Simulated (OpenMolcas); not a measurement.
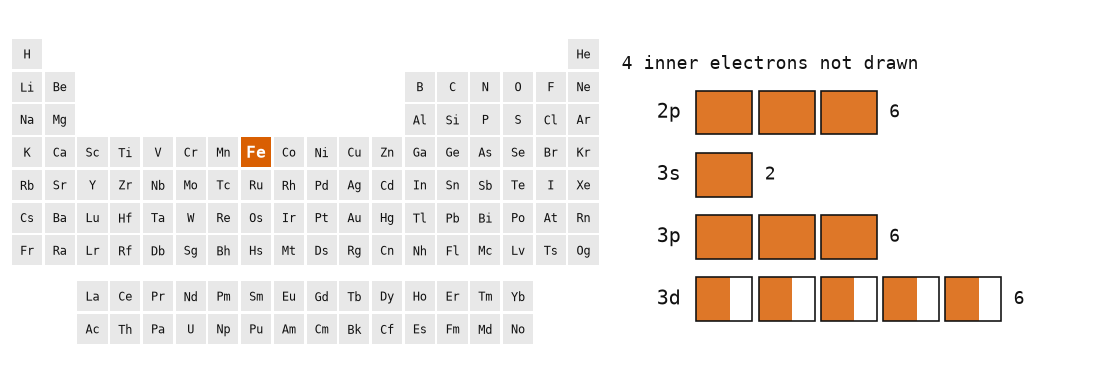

Left, the place of iron in the periodic table; right, the outer shells of the leading configuration of the lowest level: a box for each of the 2l + 1 orbitals, shaded by the share of the shell that is filled, with the electron count at the right.

# Run report: Fe²⁺, multiconfigurational calculation (part 1 of 2)

System: Fe²⁺, among 4 point charges of −1 e at 2.24 Å, tetrahedron (Td), whose field is part of the energies.
Method: state-averaged CASSCF, active space 6 electrons in the shell 3d, basis ANO-RCC-VDZP, DKH2 scalar Hamiltonian, spin-orbit coupling by RASSI with atomic mean-field integrals (OpenMolcas).

**Log (extracts)**
```
--- SEWARD ---
Basis set label: FE.ANO-RCC...5S4P2D1F.

      Electronic valence basis set:
      ------------------
      Associated Effective Charge  26.000000 au
      Associated Actual Charge     26.000000 au
      Nuclear Model: Point charge

      Shell  nPrim  nBasis  Cartesian Spherical Contaminant
         s      21       5        X
         p      15       4        X
         d      10       2                 X
         f       6       1                 X
                  Relativistic Douglas-Kroll-Hess integrals:
                    - DKH order of Hamiltonian: 2
                    - DKH order of Properties : 0
                  Atomic mean-field integrals
--- RASSCF ---
Wave function specifications:
      -----------------------------

      Number of closed shell electrons          18
      Number of electrons in active shells       6
      Max number of holes in RAS1 space          0
      Max nr of electrons in RAS3 space          0
      Number of inactive orbitals                9
      Number of active orbitals                  5
      Number of secondary orbitals              20
      Spin quantum number                      2.0
      State symmetry                             1
Orbital specifications:
      -----------------------

      Symmetry species                           1
                                                 a
      Frozen orbitals                            0
      Inactive orbitals                          9
      Active orbitals                            5
      RAS1 orbitals                              0
      RAS2 orbitals                              5
      RAS3 orbitals                              0
      Secondary orbitals                        20
      Deleted orbitals                           0
      Number of basis functions                 34
      Number of CSFs                             5
      Number of root(s) required                 5
      Iter CI   SX   CI       RASSCF       Energy    max ROT     max BLB   max BLB  Level Ln srch  Step   QN
          iter iter root      energy       change     param      element    value   shift minimum  type update
 Nr of preliminary CI iterations:   1
      Total energies have been shifted. Add                -1000.00 au
        1   1    6    0  -272.36233492    0.00E+00  -8.79E-02   11  24 1  1.59E-01*  0.04   0.00    SX    NO
        2   1    7    0  -272.38531953   -2.30E-02* -5.30E-02    8  21 1  1.77E-01*  0.25   0.00    SX    NO
        3   1    6    0  -272.39793672   -1.26E-02*  3.83E-02    7  20 1 -1.07E-01*  0.09   0.00    SX    NO
        4   1    6    0  -272.40181647   -3.88E-03* -2.87E-02    9  22 1  8.13E-02*  0.20   0.00    SX    NO
        5   1    6    0  -272.40464061   -2.82E-03* -1.13E-02    8  21 1 -5.92E-02*  0.12   0.59    LS   YES
        6   1    6    0  -272.40750477   -2.86E-03* -5.36E-04    7  20 1 -3.77E-03*  0.15   1.05    QN   YES
        7   1    4    0  -272.40751326   -8.49E-06* -8.45E-05    7  20 1 -1.75E-04*  0.15   1.03    QN   YES
        8   1    4    0  -272.40751332   -5.87E-08* -3.06E-05   13  21 1 -3.46E-05   0.15   1.29    QN   YES
        9   1    3    0  -272.40751332   -4.28E-09   9.35E-07    8  21 1  5.97E-06   0.15   1.03    QN   YES
      Convergence after  9 iterations
       10   1    3    0  -272.40751332   -2.16E-11   9.35E-07    7  20 1  9.14E-07   0.15   1.03    QN   YES
      Natural orbitals and occupation numbers for root  1
      sym 1:   1.000000   1.000000   1.000000   1.000000   2.000000
      Natural orbitals and occupation numbers for root  2
      sym 1:   1.000000   1.000000   2.000000   1.000000   1.000000
      Natural orbitals and occupation numbers for root  3
      sym 1:   2.000000   1.000000   1.000000   1.000000   1.000000
::    RASSCF root number  1 Total energy:  -1272.40963534
::    RASSCF root number  2 Total energy:  -1272.40963534
::    RASSCF root number  3 Total energy:  -1272.40609864
::    RASSCF root number  4 Total energy:  -1272.40609864
::    RASSCF root number  5 Total energy:  -1272.40609864
--- RASSCF ---
Wave function specifications:
      -----------------------------

      Number of closed shell electrons          18
      Number of electrons in active shells       6
      Max number of holes in RAS1 space          0
      Max nr of electrons in RAS3 space          0
      Number of inactive orbitals                9
      Number of active orbitals                  5
      Number of secondary orbitals              20
      Spin quantum number                      1.0
      State symmetry                             1
Orbital specifications:
      -----------------------

      Symmetry species                           1
                                                 a
      Frozen orbitals                            0
      Inactive orbitals                          9
      Active orbitals                            5
      RAS1 orbitals                              0
      RAS2 orbitals                              5
      RAS3 orbitals                              0
      Secondary orbitals                        20
      Deleted orbitals                           0
      Number of basis functions                 34
      Number of CSFs                            45
      Number of root(s) required                45
      Iter CI   SX   CI       RASSCF       Energy    max ROT     max BLB   max BLB  Level Ln srch  Step   QN
          iter iter root      energy       change     param      element    value   shift minimum  type update
 Nr of preliminary CI iterations:   1
      Total energies have been shifted. Add                -1000.00 au
        1   1    5    0  -272.25234321    0.00E+00   1.12E-02   13  26 1 -1.96E-02*  0.15   0.00    SX    NO
        2   1    6    0  -272.25288604   -5.43E-04* -5.82E-03    7  20 1 -2.22E-02*  0.13   0.00    SX    NO
        3   1    6    0  -272.25300743   -1.21E-04* -5.03E-03    7  20 1  1.29E-02*  0.15   0.00    SX    NO
        4   1    6    0  -272.25307542   -6.80E-05*  3.76E-03    7  20 1 -1.07E-02*  0.13   0.00    SX    NO
        5   1    6    0  -272.25311350   -3.81E-05*  1.63E-03    7  20 1  8.09E-03*  0.14   0.56    LS   YES
        6   1    4    0  -272.25317061   -5.71E-05*  2.83E-05   13  26 1 -6.59E-05   0.14   1.01    QN   YES
        7   1    4    0  -272.25317063   -1.43E-08*  5.39E-06    7  20 1 -2.23E-05   0.14   1.18    QN   YES
        8   1    3    0  -272.25317063   -5.42E-10   6.35E-07    7  20 1 -8.64E-07   0.14   1.03    QN   YES
      Convergence after  8 iterations
        9   1    3    0  -272.25317063   -1.14E-12   6.35E-07   13  21 1 -2.10E-07   0.14   1.03    QN   YES
      Natural orbitals and occupation numbers for root  1
      sym 1:   1.605646   0.798481   1.548614   1.023617   1.023642
      Natural orbitals and occupation numbers for root  2
      sym 1:   1.549466   1.023590   1.604822   0.798485   1.023638
      Natural orbitals and occupation numbers for root  3
      sym 1:   1.603952   1.023617   1.550364   1.023578   0.798489
::    RASSCF root number  1 Total energy:  -1272.30902637
::    RASSCF root number  2 Total energy:  -1272.30902637
::    RASSCF root number  3 Total energy:  -1272.30902637
::    RASSCF root number  4 Total energy:  -1272.30833433
::    RASSCF root number  5 Total energy:  -1272.30833433
::    RASSCF root number  6 Total energy:  -1272.30635091
::    RASSCF root number  7 Total energy:  -1272.30635091
::    RASSCF root number  8 Total energy:  -1272.30635091
::    RASSCF root number  9 Total energy:  -1272.30560471
::    RASSCF root number 10 Total energy:  -1272.30560471
::    RASSCF root number 11 Total energy:  -1272.30560471
::    RASSCF root number 12 Total energy:  -1272.29623527
::    RASSCF root number 13 Total energy:  -1272.29623527
::    RASSCF root number 14 Total energy:  -1272.29623527
::    RASSCF root number 15 Total energy:  -1272.29310468
::    RASSCF root number 16 Total energy:  -1272.29221892
::    RASSCF root number 17 Total energy:  -1272.29221892
::    RASSCF root number 18 Total energy:  -1272.29221892
::    RASSCF root number 19 Total energy:  -1272.29057591
::    RASSCF root number 20 Total energy:  -1272.29057591
::    RASSCF root number 21 Total energy:  -1272.29057591
::    RASSCF root number 22 Total energy:  -1272.28212032
::    RASSCF root number 23 Total energy:  -1272.28105838
::    RASSCF root number 24 Total energy:  -1272.28105838
::    RASSCF root number 25 Total energy:  -1272.28105838
::    RASSCF root number 26 Total energy:  -1272.28070155
::    RASSCF root number 27 Total energy:  -1272.28070155
::    RASSCF root number 28 Total energy:  -1272.27875040
::    RASSCF root number 29 Total energy:  -1272.27875040
::    RASSCF root number 30 Total energy:  -1272.27875040
--- RASSCF ---
Wave function specifications:
      -----------------------------

      Number of closed shell electrons          18
      Number of electrons in active shells       6
      Max number of holes in RAS1 space          0
      Max nr of electrons in RAS3 space          0
      Number of inactive orbitals                9
      Number of active orbitals                  5
      Number of secondary orbitals              20
      Spin quantum number                      0.0
      State symmetry                             1
Orbital specifications:
      -----------------------

      Symmetry species                           1
                                                 a
      Frozen orbitals                            0
      Inactive orbitals                          9
      Active orbitals                            5
      RAS1 orbitals                              0
      RAS2 orbitals                              5
      RAS3 orbitals                              0
      Secondary orbitals                        20
      Deleted orbitals                           0
      Number of basis functions                 34
      Number of CSFs                            50
      Number of root(s) required                50
      Iter CI   SX   CI       RASSCF       Energy    max ROT     max BLB   max BLB  Level Ln srch  Step   QN
          iter iter root      energy       change     param      element    value   shift minimum  type update
 Nr of preliminary CI iterations:   1
      Total energies have been shifted. Add                -1000.00 au
        1   1    5    0  -272.17641112    0.00E+00   5.37E-03   11  24 1 -9.36E-03*  0.14   0.00    SX    NO
        2   1    6    0  -272.17654164   -1.31E-04*  2.85E-03    7  20 1 -1.12E-02*  0.13   0.00    SX    NO
        3   1    6    0  -272.17657201   -3.04E-05* -2.49E-03    7  20 1  6.65E-03*  0.14   0.00    SX    NO
        4   1    6    0  -272.17658921   -1.72E-05*  1.89E-03    7  20 1 -5.59E-03*  0.13   0.00    SX    NO
        5   1    6    0  -272.17659937   -1.02E-05*  8.30E-04    7  20 1  4.30E-03*  0.13   0.56    LS   YES
        6   1    4    0  -272.17661557   -1.62E-05*  1.01E-05    7  20 1 -3.13E-05   0.13   1.00    QN   YES
        7   1    3    0  -272.17661557   -2.51E-09   2.71E-06    7  20 1 -9.75E-06   0.13   1.23    QN   YES
      Convergence after  7 iterations
        8   1    3    0  -272.17661557   -1.08E-10   2.71E-06   11  20 1 -3.21E-07   0.13   1.23    QN   YES
      Natural orbitals and occupation numbers for root  1
      sym 1:   0.743225   1.070359   1.722182   0.959254   1.504981
      Natural orbitals and occupation numbers for root  2
      sym 1:   0.889305   0.778199   1.504981   1.105333   1.722182
      Natural orbitals and occupation numbers for root  3
      sym 1:   0.847663   1.010766   1.973656   0.987161   1.180754
::    RASSCF root number  1 Total energy:  -1272.25925791
::    RASSCF root number  2 Total energy:  -1272.25925791
::    RASSCF root number  3 Total energy:  -1272.25899436
::    RASSCF root number  4 Total energy:  -1272.25899436
::    RASSCF root number  5 Total energy:  -1272.25899436
::    RASSCF root number  6 Total energy:  -1272.25816274
::    RASSCF root number  7 Total energy:  -1272.25603122
::    RASSCF root number  8 Total energy:  -1272.25603122
::    RASSCF root number  9 Total energy:  -1272.25603122
::    RASSCF root number 10 Total energy:  -1272.25583193
::    RASSCF root number 11 Total energy:  -1272.25583193
::    RASSCF root number 12 Total energy:  -1272.25583193
::    RASSCF root number 13 Total energy:  -1272.25570239
::    RASSCF root number 14 Total energy:  -1272.25101998
::    RASSCF root number 15 Total energy:  -1272.25101998
::    RASSCF root number 16 Total energy:  -1272.25101998
::    RASSCF root number 17 Total energy:  -1272.24849199
::    RASSCF root number 18 Total energy:  -1272.24849199
::    RASSCF root number 19 Total energy:  -1272.24718527
::    RASSCF root number 20 Total energy:  -1272.24718527
::    RASSCF root number 21 Total energy:  -1272.24718527
::    RASSCF root number 22 Total energy:  -1272.24581488
::    RASSCF root number 23 Total energy:  -1272.22246206
::    RASSCF root number 24 Total energy:  -1272.21117825
::    RASSCF root number 25 Total energy:  -1272.21117825
::    RASSCF root number 26 Total energy:  -1272.20801338
::    RASSCF root number 27 Total energy:  -1272.20801338
::    RASSCF root number 28 Total energy:  -1272.20801338
::    RASSCF root number 29 Total energy:  -1272.17786727
::    RASSCF root number 30 Total energy:  -1272.17786727
```

(Continued in part 2.) Outcome of the run: converged.

Run time: the OpenMolcas run behind this took 21 s (wall time) on one thread (processor not recorded). Launch command: `OMP_NUM_THREADS=1 MOLCAS_MEM=1689 MOLCAS_PROJECT=a pymolcas a.inp > a.log`.
